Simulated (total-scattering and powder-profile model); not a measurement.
# K₂MnS₂: the same powder, randomly packed and textured

K₂MnS₂, orthorhombic, space group Ibam (No. 72), a = 6.932 Å, b = 12.636 Å and c = 6.179 Å. The lines were simulated for Cu Kα₁ and Kα₂ radiation, once for crystallites that point in all directions alike and once for a sample with a preferred orientation. Lines that stand closer than their width are drawn as one, and each pattern is scaled to its own strongest.

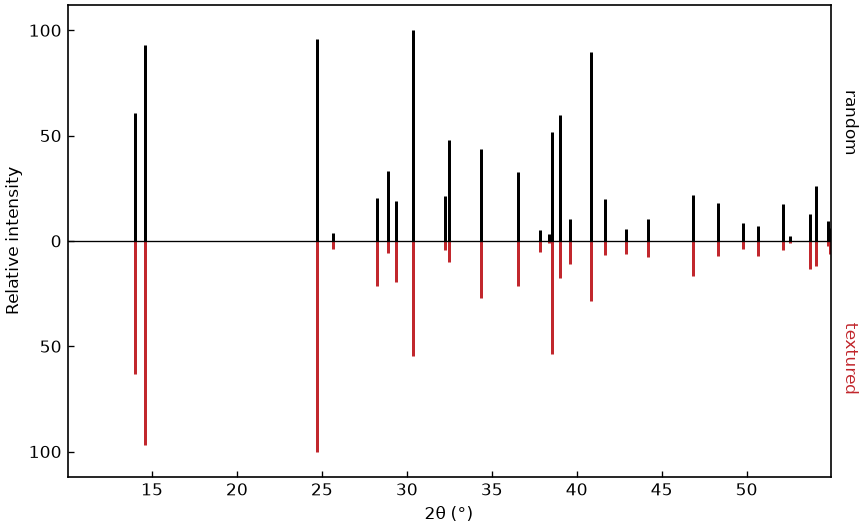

The clearest sign is the peak at 40.8°, (042): 90 % of the strongest in the random powder, 28 % in the textured one. The texture follows the March–Dollase function with parameter 1.5, over 1: crystallites lie mostly with (001) planes standing on the sample's surface, as needles do, and reflections of planes near to (001) lose.
